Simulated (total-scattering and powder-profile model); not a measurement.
# Peak widths in the powder pattern of TiNi: size and strain

TiNi, tetragonal, space group I4/mmm (No. 139); a = 6.114 Å and c = 11.470 Å (computed by DFT). The lines were simulated for Cu Kα₁ radiation with everything equal but the crystallites: large ones, ones of 100 nm and 30 nm, and ones with a microstrain of 0.2 %. The left panel shows the shape that the simulation gives one line, without its neighbours; the right one shows the widths of all lines.

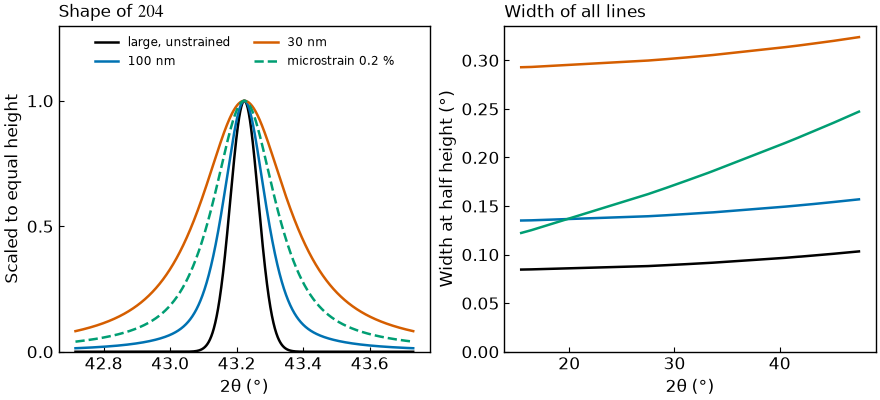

(204) at 43.2° is 0.099° wide for large, unstrained crystallites, which is the instrument's share, and 0.317° for crystallites of 30 nm. Scherrer's formula D = 0.9λ/(β cos θ), with the difference of 0.218° as β, gives 39 nm against the 30 nm put in; the two widths don't simply add, since the instrument's part is Gaussian and that of the size Lorentzian. Microstrain, a spread of the lattice constants, broadens lines by 4ε tan θ and so acts most at high angles (0.122° to 0.247° wide over this range at 0.2 %), while the size broadens them by 1/cos θ, nearly evenly at low angles. That difference tells the two apart. The run says nothing on whether this crystal structure is the stable one.
